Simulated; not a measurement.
# The crystal structure of FeSb₃

FeSb₃ (space group Im3̄, No. 204); a = 8.969 Å. This is the relaxed structure, by LDA.

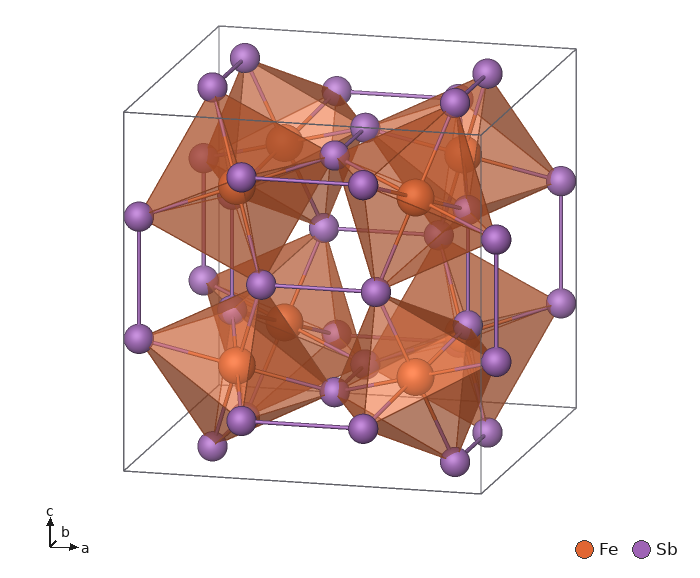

The Fe atoms sit inside the shaded polyhedra. The frame is the conventional cell.

Each Fe has six Sb neighbours, 2.49 Å away, at the corners of an octahedron. The FeSb₆ octahedra share corners with one another. Each Sb is bound to two Fe and two Sb. Taken together, the bonds run through the whole crystal in three dimensions.

With 8 formula units in a cell of 721.4 Å³ the density is 7.75 g/cm³.

Measured cost: 5.7 min on 4 threads of Arm Neoverse V2, shared host (cell relaxation, LDA, spin-polarised, FeSb3, 16 atoms, k-mesh 6×6×6, cutoff 420 eV).
